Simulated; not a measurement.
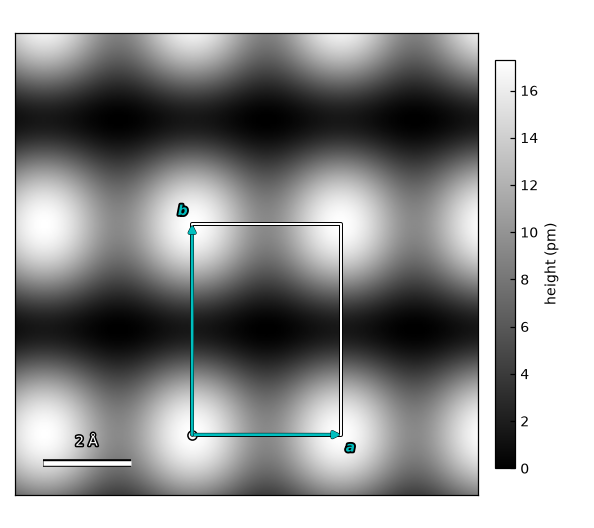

Constant-current image at a set point of 7.0 × 10⁻⁶ e/Å³ of ScAl(110) (Pm-3m bulk, the cell from a database of computed structures, not from a measurement, 5 atomic planes (those closer than 0.6 Å count as one), 10 Å, ScAl-terminated), sample bias +0.50 V. The white outline is the surface cell of the coordinates below, with its origin (dot) on a lattice point and its vectors a and b marked.

Tersoff–Hamann simulation (s-wave tip); biases are sample biases. Bias windows are sharp sums over the levels of the k mesh.

All numbers here come from DFT PBE, scalar-relativistic, plane waves, PAW. Cutoff 420 eV, 17 × 12 k-points, Gaussian smearing 0.1 eV, dipole correction. The slab is a cut without reconstruction beyond its cell, at the source's lattice constants, with its lower half held fixed and the rest relaxed. No spin polarisation. The run couldn't confirm all of its levels under its output density. The run warns that the functional's potential is rough in the thin density of the vacuum, where the tip is; weak contrasts and barriers may feel it.

```yaml
crystal:
  lattice:
    - [3.37035, 0.00000, 0.00000]
    - [0.00000, 4.76639, 0.00000]
    - [0.00000, 0.00000, 29.53279]
  atoms:
    - { symbol: Sc, position: [0.50000, 0.00000, 0.33861] }
    - { symbol: Al, position: [0.00000, 0.50000, 0.33861] }
    - { symbol: Sc, position: [0.50000, 0.50000, 0.41930] }
    - { symbol: Al, position: [0.00000, 0.00000, 0.41930] }
    - { symbol: Sc, position: [0.50000, 0.00000, 0.50237] }
    - { symbol: Al, position: [0.00000, 0.50000, 0.49839] }
    - { symbol: Sc, position: [0.50000, 0.50000, 0.57824] }
    - { symbol: Al, position: [0.00000, 0.00000, 0.58695] }
    - { symbol: Sc, position: [0.50000, 0.00000, 0.66853] }
    - { symbol: Al, position: [0.00000, 0.50000, 0.65970] }
```

> What lies under the maxima and minima of this image?

The brightest spots lie over the sites above the Al atoms 2.4 Å below the top plane; the darkest points are over the sites above the Sc atoms 2.7 Å below the top plane. The corrugation is 17 pm at a mean tip height of 5.0 Å.

Of two timed runs behind this (inputs of 10 atoms), the shorter took 73 s of wall time and the longer 2.4 min, on one thread of AMD EPYC 9R45 (Zen 5). Of these: PBE relaxation, 73 s. Launch command: `dft run input.yaml --threads 1 --pin off --max-ram 2211MiB --backend cpu --events-out ev --progress --plain --runs-dir out`. The hosts were shared with other jobs. The program was a development build.
